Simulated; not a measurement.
# O_i (void) in AlN (F-43m), charge 0, part 2 of 2

Aim: the structure, spin and electronic states of O_i (void) in AlN (F-43m) with charge 0. The model is a cell of 54 host atoms with 1 O put in.

Plane-wave PAW DFT, r2SCAN; relaxation and single points of a defect supercell.

So far: The starting structure; Relaxation, r2SCAN.

### 2. Relaxation, r2SCAN (continued)

Level of this step: plane-wave PAW DFT, r2SCAN; relaxation of all atoms of a defect supercell; PAW set soft_1.

The steps of the relaxation:

```tsv
step	energy less that of the first step (eV)	largest force component (eV/Å)
1	0.0000	4.6242
2	-3.3594	5.8166
3	-4.9332	3.8004
4	-6.1862	2.0345
5	-6.9993	3.2192
6	-7.8866	1.8633
7	-8.6350	2.0235
8	-8.9690	0.5388
9	-9.0313	0.2103
10	-9.0346	0.1005
11	-9.0345	0.1715
12	-9.0346	0.1001
13	-9.0345	0.1718
14	-9.0366	0.0246
15	-9.0368	0.0131
```

Relaxation steps 11, 13 were tried and not accepted.

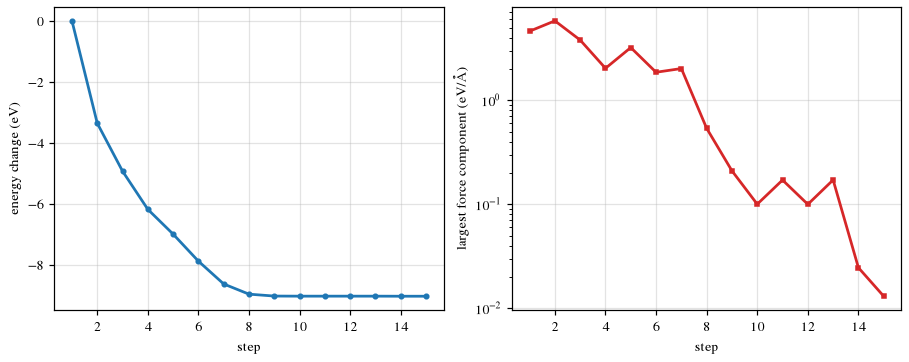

Energy and largest force along the relaxation.

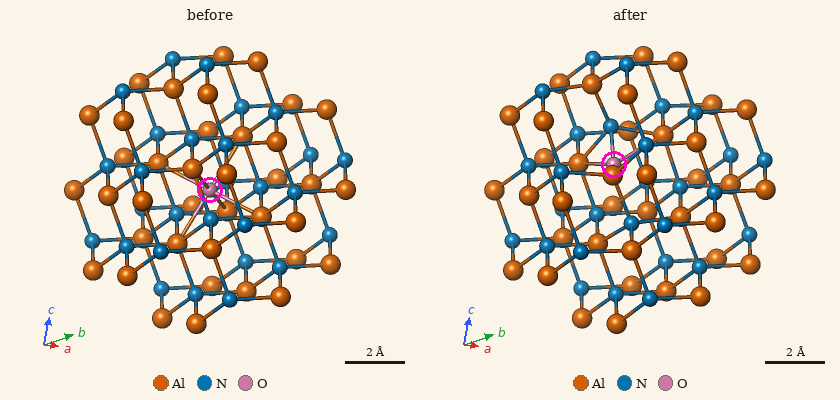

Before and after: the atoms that start within 5 Å of the centre. O55, which moves most, is ringed if it is among them.

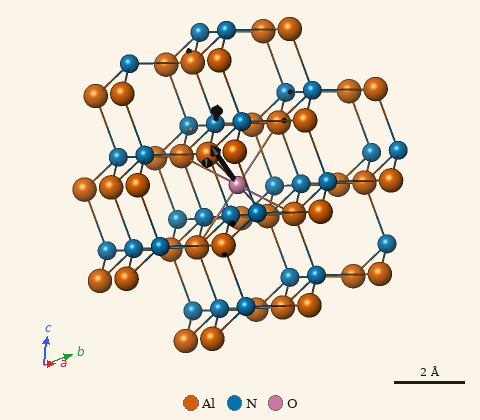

Displacements in the relaxation from the typed sites near the centre, exaggerated; the longest in the cell stands for 1.18 Å.

The atoms that moved most (Å, from the sites as typed, ahead of the random displacement):

```tsv
atom	dx	dy	dz	length
O55	0.348	0.973	-0.570	1.180
N14	0.417	-0.266	-0.379	0.623
Al31	-0.242	0.168	0.230	0.374
N36	-0.122	-0.002	0.120	0.172
Al15	0.088	0.070	-0.088	0.143
Al1	0.054	-0.079	-0.014	0.097
Al53	-0.061	0.004	0.058	0.084
N38	0.038	-0.072	-0.007	0.082
```

The largest force component ends at 0.0131 eV/Å, within the tolerance of 0.02 eV/Å. The energy fell by 9.04 eV, counted from the randomly displaced start.

Neighbours of O55 at the end:

```tsv
atom	distance (Å)
N14	1.477
Al31	1.701
Al13	1.956
Al1	2.233
N36	2.374
N18	2.620
N6	2.754
Al35	2.789
N26	2.809
```

Among the atoms that came to bonding distance: N14–O55 1.48 Å (from 1.89).

### 3. Levels and charges at this geometry

The relaxed structure is kept and the sampling changed to a 2×2×2 shifted mesh. This run also reports how far each state near the gap is spread.

The sampling is now a 2×2×2 shifted mesh.

Contents of q0.point/input.yaml:

```yaml
crystal:
  checkpoint: "../q0.relax.run"
  host: checkpoint
basis:
  ecutwfc: 500
  xc_grid: 2
hamiltonian:
  xc: r2scan
  pseudopotentials: { kind: paw, paw: { folder: soft_1 } }
kpoints:
  mp_grid: { grid: [2, 2, 2], shift: [0.5, 0.5, 0.5] }
scf:
  occupations: { method: fermi_dirac, width: 0.01 }
  max_iter: 80
output:
  forces: true
  eigenvalues: true
  charged_corrections:
    epsilon: 4.64
    static_epsilon: 8.51
    defect_position: [0.166667, 0.833333, 0.833333]
  eigenstates: { localisation: true }
  populations: true
  band_densities: [{ bands: [v1, v1] }, { bands: [c1, c1] }]
  write_density: true
  write_potential: true
  volumetric_format: npy
checkpoint:
  read: "../q0.relax.run"
  write: "../q0.point.run"
  compress: false
  write_wavefunctions: false
  write_every: 100000
```

Run with:

```bash
> dft run input.yaml --threads 4 --pin off --max-ram 7536MiB --backend cpu --events-out ev --progress --plain --runs-dir out
```

Numbers of over 12 decimals in the logs are rounded to 6 here.

The program printed:

```text
[...]
crystal.checkpoint: the structure is that of <dir>, a `relax` run, at its step 15: its result, under r2scan at a charge of 0 e; 55 atoms read, 0 with a starting moment; crystal.structure_sha256 for this input is
[...]
Crystal: 55 atoms, lattice volume = 563.102 Å³
Basis set: ecut = 500 eV, 14331 PW (Γ), exchange–correlation on 144×144×144 points (8 copies of the dense FFT grid, shifted against one another)
Bands: 166, of which v1, the nominal top of the filled ones, is band 111 counted from 1 (110 counted from 0)
Symmetry: 1 space group operations
[...]
k-points: 4 of 8 (time reversal used)
[...]
Stability of the state it starts from, as read at its close in the unpolarized treatment: not read negative (Ritz values of 1 − χ₀K, real part plus size of imaginary part, from 0.96 to 1.2, by its mixing steps under no symmetry)
[...]
SCF iter   7: F=-25631.889903 eV  HF=-25631.889903 eV  |F-HF|=3.41e-8  |Δ(HF+E_count)|=   3.51e-8  Δρ=3.95e-6  dr2=6.67e-8  dr2_τ=9.45e-9  ethr=4.50e-11  ⟨swp⟩=19.0  Hψ=5066  notcnv=0
SCF 1 converged in 7 iterations: F = -25631.889903 eV  dr2 = 6.67e-8
[...]
SCF converged after 7 iterations
Free energy (F): -25631.889903 eV
[...]
Internal energy: -25631.889903 eV  (E = F + TS)
E sigma→0 (E₀):  -25631.889903 eV
Fermi energy:    9.258978 eV
[...]
--- Forces (eV/Å), atoms counted from 1 ---
  atom   1  Al     0.04011463     0.02282807     0.01555855
  atom   2  N     -0.04650437    -0.02843331    -0.04364135
  [... 2 atoms left out ...]
  atom   5  Al     0.04570606     0.04980795     0.04270632
  atom   6  N     -0.02042154    -0.08917566    -0.02583274
  [... 6 atoms left out ...]
  atom  13  Al     0.03421737     0.02738336     0.04520798
  atom  14  N     -0.21597826     0.00204653     0.20050699
  [... 3 atoms left out ...]
  atom  18  N     -0.04333674    -0.02109649    -0.03456995
  [... 4 atoms left out ...]
  atom  23  Al     0.02375531     0.04930867     0.02906578
  [... 11 atoms left out ...]
  atom  35  Al     0.05327025     0.03881539     0.06160469
  atom  36  N     -0.03691845     0.08720945    -0.00673516
  [... 18 atoms left out ...]
  atom  55  O      0.21545825    -0.06332422    -0.19805230
  max |Σ_I F_I| component: 2.93e-2 eV/Å
--- Band table (eV) ---
[...]
[... further k-points left out ...]
--- Löwdin populations: 55 sites ---
  site symbol       q [e]
     0     Al      1.8354
     1      N      6.0446
  [... 2 atoms left out ...]
     4     Al      1.8903
     5      N      6.0416
  [... 6 atoms left out ...]
    12     Al      1.8235
    13      N      5.6634
  [... 3 atoms left out ...]
    17      N      6.0492
  [... 4 atoms left out ...]
    22     Al      1.8759
  [... 11 atoms left out ...]
    34     Al      1.8719
    35      N      6.0565
  [... 18 atoms left out ...]
    54      O      6.5525
  spilling = 0.008063 (of n_electrons = 222.000000)
--- Band densities, each state counted as filled ---
  window                                       electrons  max residual (eV)  cut levels
  bands: [v1, v1]                               2.000000             1.4e-9           0
  bands: [c1, c1]                               2.000000             2.4e-4           0
```

Elapsed: 47 s, on 4 threads of Arm Neoverse V1, shared host; peak memory 2.5 GiB; 2.9 min of CPU time.

In the SCF lines HF is the Harris–Foulkes energy and dr2 the Hartree energy of the density residual, in eV; the loop may stop once dr2 is under the threshold and the program's other checks hold. Hψ counts applications of the Hamiltonian.

Under r2SCAN at a 2×2×2 shifted mesh the largest force component on this structure is 0.22 eV/Å, so it isn't at rest in these settings.

From eigenstates.tsv, first k-point; energies on the run's zero. The participation number counts the atoms that a state is spread over, of 55; bands count from 0.

```tsv
spin	band	energy (eV)	occupation	participation	largest share on	share
both	105	6.508	2.00	28.9	N40	0.06
both	106	6.523	2.00	31.6	N26	0.05
both	107	6.740	2.00	27.9	N34	0.07
both	108	6.753	2.00	28.5	N42	0.06
both	109	6.898	2.00	6.0	N14	0.32
both	110	7.162	2.00	6.3	N14	0.31
both	111	11.742	0.00	36.0	Al31	0.09
both	112	11.955	0.00	47.2	Al15	0.04
both	113	11.993	0.00	49.1	Al11	0.03
both	114	12.162	0.00	51.2	Al29	0.03
both	115	12.632	0.00	50.5	Al31	0.04
```

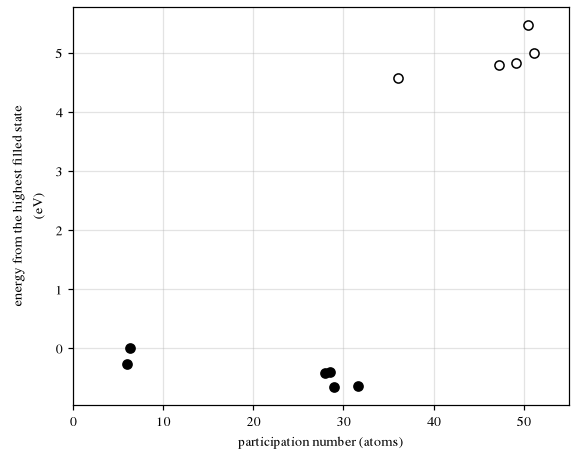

States next to the filling edge at the first k-point: energy against spread. Filled marks are occupied, open marks empty.

Under r2SCAN at the first k-point of a 2×2×2 shifted mesh, the highest filled state is spread over 6 of 55 atoms, and the lowest empty one, 4.58 eV above it, is spread over 36 of 55 atoms.

Löwdin populations of the atoms near the centre, and their excess over far atoms of the same element, which can also hold differences between inequivalent host sites (the log counts sites from 0):

```tsv
atom	distance from the centre (Å)	electrons	excess
O55	1.18	6.553	-
N6	1.89	6.042	-0.006
N18	1.93	6.049	0.001
N36	2.03	6.057	0.009
Al23	2.18	1.876	-0.009
Al13	2.19	1.823	-0.062
Al35	2.19	1.872	-0.013
Al5	2.22	1.890	0.005
```

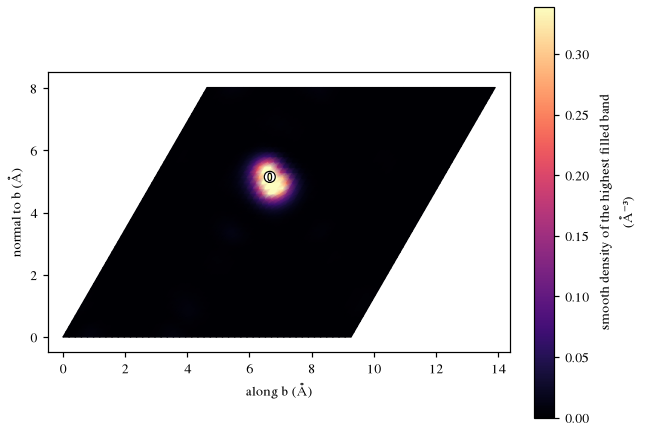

Smooth density of the highest filled band in the bc plane at fractional x = 0.167, through the centre, with atoms of O within 0.45 Å of it.

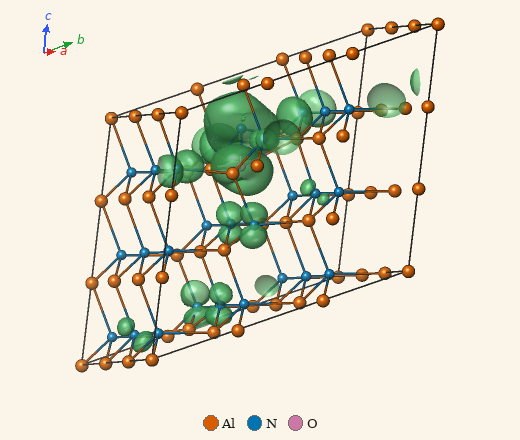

Surface of smooth density of the highest filled band = 0.021 Å⁻³, which holds about 70 % of the integral of its size. Bonds to atoms that aren't drawn are left out.

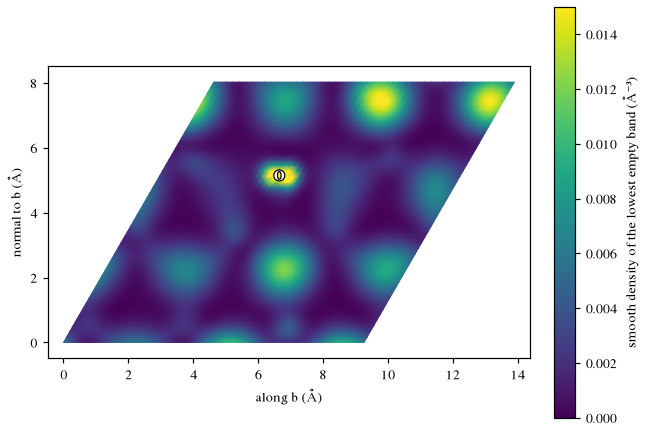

Smooth density of the lowest empty band in the bc plane at fractional x = 0.167, through the centre, with atoms of O within 0.45 Å of it.

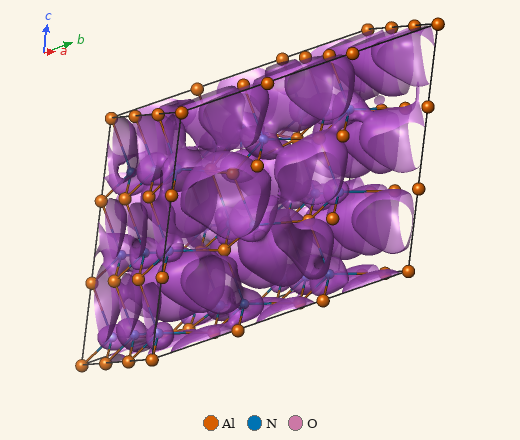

Surface of smooth density of the lowest empty band = 0.0036 Å⁻³, which holds about 70 % of the integral of its size. Bonds to atoms that aren't drawn are left out.

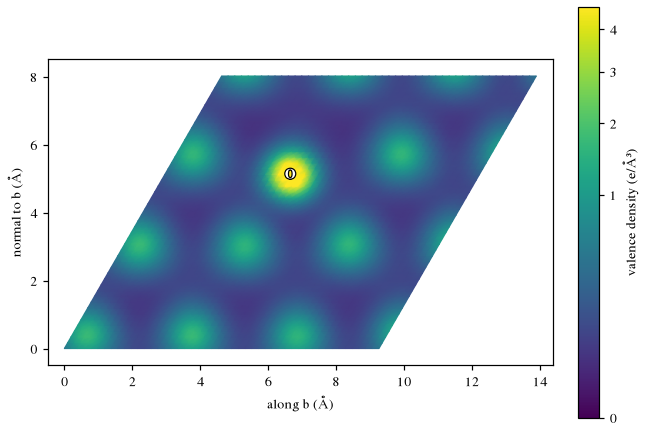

Valence density in the bc plane at fractional x = 0.167, through the centre, with atoms of O within 0.45 Å of it. It is the smooth field of the valence electrons, not physical close to the nuclei. The colour scale is stretched toward low values.

### 4. Outcome

```
charge                                                                 : 0
total moment                                                           : none, the run has no spin polarisation
energy gained in the first finished relaxation of this state as set up : 9.04 eV, from the start as set up
largest displacement from the places given at the start                : 1.18 Å
neighbours of O55                                                      : N 1.48, Al 1.70, Al 1.96, Al 2.23, N 2.37, N 2.62 Å
highest filled state at the first k-point                              : spread over 6 of 55 atoms
lowest empty state at the first k-point                                : 4.58 eV above it, spread over 36 of 55 atoms
```

In words: At charge 0 the cell relaxes by 9.04 eV from its start (a figure that depends in part on that start) in its first finished relaxation; after the last one (r2SCAN) atoms stand up to 1.18 Å from the places given at the start; at the first k-point the highest filled state is spread over 6 of 55 atoms and the lowest empty one lies 4.58 eV above it. place-levels (r2SCAN) holds charge 0 at 0 μB, and puts (0/−1) at 2.44 eV (no change of the lowest state) above the valence top, with a gap of 3.92 eV. The energy fell by 9.037 eV from the randomly displaced start; against the sites as typed, O55 ends farthest off, by 1.18 Å. O55 ends 1.18 Å from where it was put, so the defect's name tells the start alone. What this leaves open: r2SCAN makes the gap too small and tends to spread out bound carriers; force components of up to 0.22 eV/Å remain in a run at the final settings.

[Logs are printed without paths, hosts, clocks, repeated set-up lines and the standing remarks that a program may print on its own settings, such as how far it seeks lower states.]

[Hosts, paths, dates, database ids (printed as entryN), source tags and the programs' standing remarks are cut or masked in the printed files.]

[A defect's name tells the site on which it was built; relaxed atoms can leave that site.]

[For some hosts the program warned that the k-mesh of the response run may be too coarse for force constants and the static dielectric constant; such warnings are not shown here.]
